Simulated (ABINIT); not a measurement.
# Beyond one shot: NaCoO2 (R-3m), part 3 of 3

Wanted: G0W0 and self-consistent gaps of NaCoO2 (R-3m), with the cost of the cycles.

ABINIT 10.8.3; PBEsol and many-body steps on it, plane waves. Known limits of the many-body steps: not at the basis limit; no spin polarisation; d states lean on the start; coarse k mesh.

So far. Step 10 (evGW, cycle 1): Against G0W0 in ABINIT (4×4×4 mesh, 43 bands, screening to 106.1 eV, Godby-Needs plasmon pole), the gap moves by +0.778 eV. Step 13 (evGW, cycle 2): Against the cycle before, the gap moves by +0.152 eV.

### Step 14. Screening, 4×4×4 mesh, 43 bands, screening to 106.1 eV

This step: RPA screening on PBEsol, plane waves, norm-conserving pseudopotentials.

Input file run.abi:

```
acell 3*1.0 Angstrom
rprim 
  1.440684582185 0.831779631315 5.146655142004
  -1.440684582185 0.831779631315 5.146655142004
  0.000000000000 -1.663559262711 5.146655141991
ntypat 3
znucl 11 27 8
natom 4
typat 1 2 3 3
xred 
  0.000000000000 0.000000000000 0.000000000000
  0.500000000000 0.500000000000 0.500000000000
  0.230592940000 0.230592940000 0.230592940000
  0.769407060000 0.769407060000 0.769407060000
pp_dirpath "pseudos"
pseudos "Na.upf, Co.upf, O.upf"
ecut 42
ngkpt 4 4 4
nshiftk 1
shiftk 0 0 0
kptopt 1
chksymbreak 0
istwfk *1
occopt 1
irdwfk 1
optdriver 3
nband 43
ecuteps 3.9
inclvkb 2
awtr 1
symchi 1
gwcalctyp 10
mbpt_sciss 2.015 eV
nqptdm 1
qptdm 
  0 0 0
indata_prefix "in"
outdata_prefix "out"
tmpdata_prefix "tmp"
```

The run is started by

```bash
OMP_NUM_THREADS=1 mpirun -n 8 abinit run.abi > log
```

Numbers of over 12 decimals in the logs are rounded to 6 here.

Log:

```text
.Version 10.8.3 of ABINIT. v10.8.2 released Aug 2026.

 Symmetries : space group R-3 m (#166); Bravais hR (rhombohedral)
[... echo of the input left out ...]
== DATASET  1 ==================================================================
-   mpi_nproc: 8, omp_nthreads: 1 (-1 if OMP is not activated)

--- !DatasetInfo
iteration_state: {dtset: 1, }
dimensions: {natom: 4, nkpt: 13, mband: 43, nsppol: 1, nspinor: 1, nspden: 1, mpw: 3268, }
cutoff_energies: {ecut:  42.0, pawecutdg:  -1.0, }
[...]
[... chi0 elements left out ...]
 For q-point:  0.000010 0.000020 0.000030
  dielectric constant =   6.2556
  dielectric constant without local fields =   6.6884

  Average fulfillment of the sum rule on Im[epsilon] for q-point    1 :     28.36  [%]
[... wings left out ...]
== END DATASET(S) ==============================================================
================================================================================

 -outvars: echo values of variables after computation  --------
           etotal      0.0000000000E+00
            nband          43
             nkpt          13
          spgroup         166
 [... the other variables as echoed above ...]

 Calculation completed.
```

Elapsed: 4.6 s, on 8 MPI ranks of Arm Neoverse V2, shared host; peak memory 1.6 GiB.

Numbers from this step:

- ε∞ with local fields, on this mesh, along the program's q direction: 6.256
- the same without local fields: 6.688
- plasma frequency: 37.63 eV
- plane waves in the screening matrix: 99

This screening uses the functional's bands under a rigid shift, the mean opening of the cycle before.

### Step 15. Screening, 4×4×4 mesh, 43 bands, screening to 106.1 eV

This step: RPA screening on PBEsol from quasiparticle energies, plane waves, norm-conserving pseudopotentials.

Changes to run.abi since step 14:

```diff
@@ -31,7 +31,18 @@
 symchi 1
+irdqps 1
 gwcalctyp 10
-mbpt_sciss 2.015 eV
-nqptdm 1
+nqptdm 12
 qptdm 
-  0 0 0
+  0.2500000000 0.0000000000 0.0000000000
+  0.5000000000 0.0000000000 0.0000000000
+  0.2500000000 0.2500000000 0.0000000000
+  0.5000000000 0.2500000000 0.0000000000
+  -0.2500000000 0.2500000000 0.0000000000
+  0.5000000000 0.5000000000 0.0000000000
+  0.2500000000 0.2500000000 0.2500000000
+  0.5000000000 0.2500000000 0.2500000000
+  -0.2500000000 0.2500000000 0.2500000000
+  0.5000000000 0.5000000000 0.2500000000
+  -0.2500000000 0.5000000000 0.2500000000
+  0.5000000000 0.5000000000 0.5000000000
 indata_prefix "in"
```

Input file mrgscr.stdin:

```
2
merged
q0_SCR
out_SCR
1
```

The run is started by

```bash
OMP_NUM_THREADS=1 mpirun -n 8 abinit run.abi > log; mrgscr < mrgscr.stdin
```

Log:

```text
.Version 10.8.3 of ABINIT. v10.8.2 released Aug 2026.

 Symmetries : space group R-3 m (#166); Bravais hR (rhombohedral)
[... echo of the input left out ...]
== DATASET  1 ==================================================================
-   mpi_nproc: 8, omp_nthreads: 1 (-1 if OMP is not activated)

--- !DatasetInfo
iteration_state: {dtset: 1, }
dimensions: {natom: 4, nkpt: 13, mband: 43, nsppol: 1, nspinor: 1, nspden: 1, mpw: 3268, }
cutoff_energies: {ecut:  42.0, pawecutdg:  -1.0, }
[...]
q-point number  1        q = ( 0.250000, 0.000000, 0.000000) [r.l.u.]
--------------------------------------------------------------------------------
[... chi0 elements left out ...]
  Average fulfillment of the sum rule on Im[epsilon] for q-point    2 :     36.96  [%]

--------------------------------------------------------------------------------
  q-point number  2        q = ( 0.500000, 0.000000, 0.000000) [r.l.u.]
--------------------------------------------------------------------------------
[... chi0 elements left out ...]
  Average fulfillment of the sum rule on Im[epsilon] for q-point    3 :     29.22  [%]

 [... 10 further q-points ...]
```

Run time: 23 s. Hardware: 8 MPI ranks; peak memory 3 GiB; 3 min of CPU time.

This step gave:

```
plasma frequency                    : 37.63 eV
plane waves in the screening matrix : 99
```

This screening reads the quasiparticle levels of the cycle before.

### Step 16. evGW, cycle 3

This step: evGW on PBEsol, plane waves, norm-conserving pseudopotentials.

Changes to run.abi since step 15:

```diff
@@ -25,12 +25,10 @@
 irdwfk 1
-optdriver 3
+optdriver 4
 nband 43
-ecuteps 3.9
-inclvkb 2
-awtr 1
-symchi 1
-irdqps 1
 gwcalctyp 10
-nqptdm 12
-qptdm 
+ecutsigx 42
+symsigma 1
+nkptgw 13
+kptgw 
+  0.0000000000 0.0000000000 0.0000000000
   0.2500000000 0.0000000000 0.0000000000
@@ -47,2 +45,20 @@
   0.5000000000 0.5000000000 0.5000000000
+bdgw 
+  11 23
+  11 23
+  11 23
+  11 23
+  11 23
+  11 23
+  11 23
+  11 23
+  11 23
+  11 23
+  11 23
+  11 23
+  11 23
+ecuteps 3.9
+irdscr 1
+ppmodel 1
+irdqps 1
 indata_prefix "in"
```

The run is started by

```bash
OMP_NUM_THREADS=1 mpirun -n 8 abinit run.abi > log
```

Log:

```text
.Version 10.8.3 of ABINIT. v10.8.2 released Aug 2026.

 Symmetries : space group R-3 m (#166); Bravais hR (rhombohedral)
[... echo of the input left out ...]
== DATASET  1 ==================================================================
-   mpi_nproc: 8, omp_nthreads: 1 (-1 if OMP is not activated)

--- !DatasetInfo
iteration_state: {dtset: 1, }
dimensions: {natom: 4, nkpt: 13, mband: 43, nsppol: 1, nspinor: 1, nspden: 1, mpw: 3268, }
cutoff_energies: {ecut:  42.0, pawecutdg:  -1.0, }
[...]
.  kptgw no:  3; Maximum DeltaE = (  -0.020   0.002) for band index:  1
[...]
.  kptgw no: 12; Maximum DeltaE = (  -0.014   0.000) for band index:  2
.  kptgw no: 13; Maximum DeltaE = (  -0.018   0.003) for band index:  1

== END DATASET(S) ==============================================================
================================================================================

 -outvars: echo values of variables after computation  --------
           etotal      0.0000000000E+00
            nband          43
             nkpt          13
          spgroup         166
 [... the other variables as echoed above ...]

 Calculation completed.
```

Elapsed: 84 s, on 8 MPI ranks; peak memory 6.5 GiB.

This step gave:

- quasiparticle gap on the mesh: 2.718 eV
- gap of the density functional on the mesh: 0.7864 eV
- k of the valence top: 0.5, 0.25, 0.25
- k of the conduction bottom: 0.5, 0.25, 0.25
- least direct quasiparticle gap on the computed points: 2.718 eV

Against the cycle before, the gap moves by +0.035 eV.

### Step 17. Screening, 4×4×4 mesh, 43 bands, screening to 106.1 eV

This step: RPA screening on PBEsol, plane waves, norm-conserving pseudopotentials.

Input file run.abi:

```
acell 3*1.0 Angstrom
rprim 
  1.440684582185 0.831779631315 5.146655142004
  -1.440684582185 0.831779631315 5.146655142004
  0.000000000000 -1.663559262711 5.146655141991
ntypat 3
znucl 11 27 8
natom 4
typat 1 2 3 3
xred 
  0.000000000000 0.000000000000 0.000000000000
  0.500000000000 0.500000000000 0.500000000000
  0.230592940000 0.230592940000 0.230592940000
  0.769407060000 0.769407060000 0.769407060000
pp_dirpath "pseudos"
pseudos "Na.upf, Co.upf, O.upf"
ecut 42
ngkpt 4 4 4
nshiftk 1
shiftk 0 0 0
kptopt 1
chksymbreak 0
istwfk *1
occopt 1
irdwfk 1
optdriver 3
nband 43
ecuteps 3.9
inclvkb 2
awtr 1
symchi 1
gwcalctyp 10
mbpt_sciss 2.052 eV
nqptdm 1
qptdm 
  0 0 0
indata_prefix "in"
outdata_prefix "out"
tmpdata_prefix "tmp"
```

Log:

```text
.Version 10.8.3 of ABINIT. v10.8.2 released Aug 2026.

 Symmetries : space group R-3 m (#166); Bravais hR (rhombohedral)
[... echo of the input left out ...]
== DATASET  1 ==================================================================
-   mpi_nproc: 8, omp_nthreads: 1 (-1 if OMP is not activated)

--- !DatasetInfo
iteration_state: {dtset: 1, }
dimensions: {natom: 4, nkpt: 13, mband: 43, nsppol: 1, nspinor: 1, nspden: 1, mpw: 3268, }
cutoff_energies: {ecut:  42.0, pawecutdg:  -1.0, }
[...]
[... chi0 elements left out ...]
 For q-point:  0.000010 0.000020 0.000030
  dielectric constant =   6.2202
  dielectric constant without local fields =   6.6496

  Average fulfillment of the sum rule on Im[epsilon] for q-point    1 :     28.40  [%]
[... wings left out ...]
== END DATASET(S) ==============================================================
================================================================================

 -outvars: echo values of variables after computation  --------
           etotal      0.0000000000E+00
            nband          43
             nkpt          13
          spgroup         166
 [... the other variables as echoed above ...]

 Calculation completed.
```

Run time: 4.6 s. Hardware: 8 MPI ranks; peak memory 1.6 GiB.

Numbers from this step:

* ε∞ with local fields, on this mesh, along the program's q direction: 6.220
* the same without local fields: 6.650
* plasma frequency: 37.63 eV
* plane waves in the screening matrix: 99

This screening uses the functional's bands under a rigid shift, the mean opening of the cycle before.

### Step 18. Screening, 4×4×4 mesh, 43 bands, screening to 106.1 eV

This step: RPA screening on PBEsol from quasiparticle energies, plane waves, norm-conserving pseudopotentials.

Changes to run.abi since step 17:

```diff
@@ -31,7 +31,18 @@
 symchi 1
+irdqps 1
 gwcalctyp 10
-mbpt_sciss 2.052 eV
-nqptdm 1
+nqptdm 12
 qptdm 
-  0 0 0
+  0.2500000000 0.0000000000 0.0000000000
+  0.5000000000 0.0000000000 0.0000000000
+  0.2500000000 0.2500000000 0.0000000000
+  0.5000000000 0.2500000000 0.0000000000
+  -0.2500000000 0.2500000000 0.0000000000
+  0.5000000000 0.5000000000 0.0000000000
+  0.2500000000 0.2500000000 0.2500000000
+  0.5000000000 0.2500000000 0.2500000000
+  -0.2500000000 0.2500000000 0.2500000000
+  0.5000000000 0.5000000000 0.2500000000
+  -0.2500000000 0.5000000000 0.2500000000
+  0.5000000000 0.5000000000 0.5000000000
 indata_prefix "in"
```

mrgscr.stdin is that of step 15.

The run is started by

```bash
OMP_NUM_THREADS=1 mpirun -n 8 abinit run.abi > log; mrgscr < mrgscr.stdin
```

Log:

```text
.Version 10.8.3 of ABINIT. v10.8.2 released Aug 2026.

 Symmetries : space group R-3 m (#166); Bravais hR (rhombohedral)
[... echo of the input left out ...]
== DATASET  1 ==================================================================
-   mpi_nproc: 8, omp_nthreads: 1 (-1 if OMP is not activated)

--- !DatasetInfo
iteration_state: {dtset: 1, }
dimensions: {natom: 4, nkpt: 13, mband: 43, nsppol: 1, nspinor: 1, nspden: 1, mpw: 3268, }
cutoff_energies: {ecut:  42.0, pawecutdg:  -1.0, }
[...]
q-point number  1        q = ( 0.250000, 0.000000, 0.000000) [r.l.u.]
--------------------------------------------------------------------------------
[... chi0 elements left out ...]
  Average fulfillment of the sum rule on Im[epsilon] for q-point    2 :     37.02  [%]

--------------------------------------------------------------------------------
  q-point number  2        q = ( 0.500000, 0.000000, 0.000000) [r.l.u.]
--------------------------------------------------------------------------------
[... chi0 elements left out ...]
  Average fulfillment of the sum rule on Im[epsilon] for q-point    3 :     29.25  [%]

 [... 10 further q-points ...]
```

The job ended after 23 s (8 MPI ranks; peak memory 3 GiB).

Numbers from this step:

```
plasma frequency                    : 37.63 eV
plane waves in the screening matrix : 99
```

This screening reads the quasiparticle levels of the cycle before.

### Step 19. evGW, cycle 4

This step: evGW on PBEsol, plane waves, norm-conserving pseudopotentials.

Changes to run.abi since step 18:

```diff
@@ -25,12 +25,10 @@
 irdwfk 1
-optdriver 3
+optdriver 4
 nband 43
-ecuteps 3.9
-inclvkb 2
-awtr 1
-symchi 1
-irdqps 1
 gwcalctyp 10
-nqptdm 12
-qptdm 
+ecutsigx 42
+symsigma 1
+nkptgw 13
+kptgw 
+  0.0000000000 0.0000000000 0.0000000000
   0.2500000000 0.0000000000 0.0000000000
@@ -47,2 +45,20 @@
   0.5000000000 0.5000000000 0.5000000000
+bdgw 
+  11 23
+  11 23
+  11 23
+  11 23
+  11 23
+  11 23
+  11 23
+  11 23
+  11 23
+  11 23
+  11 23
+  11 23
+  11 23
+ecuteps 3.9
+irdscr 1
+ppmodel 1
+irdqps 1
 indata_prefix "in"
```

The run is started by

```bash
OMP_NUM_THREADS=1 mpirun -n 8 abinit run.abi > log
```

Log:

```text
.Version 10.8.3 of ABINIT. v10.8.2 released Aug 2026.

 Symmetries : space group R-3 m (#166); Bravais hR (rhombohedral)
[... echo of the input left out ...]
== DATASET  1 ==================================================================
-   mpi_nproc: 8, omp_nthreads: 1 (-1 if OMP is not activated)

--- !DatasetInfo
iteration_state: {dtset: 1, }
dimensions: {natom: 4, nkpt: 13, mband: 43, nsppol: 1, nspinor: 1, nspden: 1, mpw: 3268, }
cutoff_energies: {ecut:  42.0, pawecutdg:  -1.0, }
[...]
.  kptgw no:  3; Maximum DeltaE = (  -0.002   0.002) for band index:  1
[...]
.  kptgw no: 12; Maximum DeltaE = (  -0.003   0.004) for band index:  1
.  kptgw no: 13; Maximum DeltaE = (  -0.000   0.003) for band index:  1

== END DATASET(S) ==============================================================
================================================================================

 -outvars: echo values of variables after computation  --------
           etotal      0.0000000000E+00
            nband          43
             nkpt          13
          spgroup         166
 [... the other variables as echoed above ...]

 Calculation completed.
```

Elapsed: 83 s, on 8 MPI ranks; peak memory 6.5 GiB.

This step gave:

```yaml
quasiparticle_gap_on_the_mesh: 2.727 eV
gap_of_the_density_functional_on_the_mesh: 0.7864 eV
k_of_the_valence_top: 0.5, 0.25, 0.25
k_of_the_conduction_bottom: 0.5, 0.25, 0.25
least_direct_quasiparticle_gap_on_the_computed_points: 2.727 eV
```

Against the cycle before, the gap moves by +0.009 eV.

### Step 20. Side by side

Times are wall times on 8 MPI ranks of Arm Neoverse V2, shared host, good to a factor of about two. A run's time includes the screening step that it read.

```tsv
run	mesh	bands	screening cutoff (eV)	DFT gap (eV)	gap on the mesh (eV)	direct (eV)	ε∞ used	time
G0W0	4×4×4	43	106.1	0.786	1.753	1.753	10.34	28 s
evGW0, cycle 1	4×4×4	43	106.1	0.786	2.089	2.089	10.34	1.7 min
evGW0, cycle 2	4×4×4	43	106.1	0.786	1.957	1.957	10.34	1.7 min
evGW0, cycle 3	4×4×4	43	106.1	0.786	1.963	1.963	10.34	100 s
evGW, cycle 1	4×4×4	43	106.1	0.786	2.531	2.531	7.13	1.7 min
evGW, cycle 2	4×4×4	43	106.1	0.786	2.683	2.683	6.41	1.9 min
evGW, cycle 3	4×4×4	43	106.1	0.786	2.718	2.718	6.26	1.9 min
evGW, cycle 4	4×4×4	43	106.1	0.786	2.727	2.727	6.22	1.8 min
```

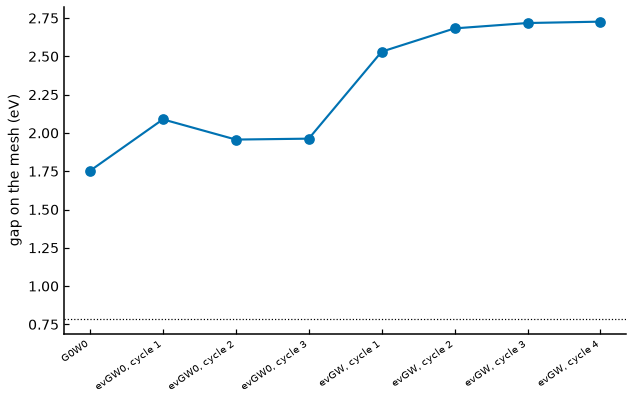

The gap through the cycles; the dotted line is the starting gap.

### Step 21. Results

```yaml
g0w0: 1.753 eV
evgw0_cycle_1: 2.089 eV
evgw0_cycle_2: 1.957 eV
evgw0_cycle_3: 1.963 eV
evgw_cycle_1: 2.531 eV
evgw_cycle_2: 2.683 eV
evgw_cycle_3: 2.718 eV
evgw_cycle_4: 2.727 eV
known_limits: not at the basis limit; no spin polarisation; d states lean on the start; coarse k mesh
```

In words: Only the bands that the input lists are updated; the others, empty or deep, keep the functional's energies or take a rigid shift. The evGW loop starts from the last levels of evGW0, so its cycles and time come on top of those. evGW0 ends at 1.96 eV, +0.21 eV from G0W0, after 3 cycles that took 3.9 min beside the first screening; the last moved the gap by 0.006 eV. evGW ends at 2.73 eV, +0.97 eV from G0W0, after 4 cycles that took 7.3 min beside the first screening; the last moved the gap by 0.009 eV. The first cycle of evGW0 takes the full correction, without the factor Z, so it overshoots the one-shot value. Bands and cutoff are finite, so the gap is not at the basis limit. The miss can reach some tenths of an eV and take either sign; the mesh is an error of its own. The 4×4×4 mesh is coarse for this cell, which bears on the long-range parts of exchange and screening. In the updated screening the q = 0 part is built from Kohn-Sham bands under a rigid shift, the other q from the quasiparticle levels. The runs have no spin polarisation. For a closed low-spin shell that is the natural state; where a d or f shell is open it is a constraint, and the gap is then not the crystal's own. With d states at the gap, one-shot GW leans hard on its start.

[Paths, hosts, dates, memory and timing lines, banners, echoed tables and standing remarks are left out of the program output.]

[Logs are printed without paths, hosts, clocks, repeated set-up lines and the standing remarks that a program may print on its own settings, such as how far it seeks lower states.]

[Runs of the session that timed out or met a known fault of the program may be left out.]

[Hosts, paths, dates, database ids (printed as entryN), source tags and the programs' standing remarks are cut or masked in the printed files.]

[G0W0 gaps are taken among the corrected bands and points alone; a level outside them can change the order at an edge.]

[Where the unnamed code stands beside ABINIT at settings called matched, ABINIT's density can come from a denser mesh and the files from another edition; pairs whose starting gaps differed by over 0.03 eV were left out, so agreement reads better than it is.]
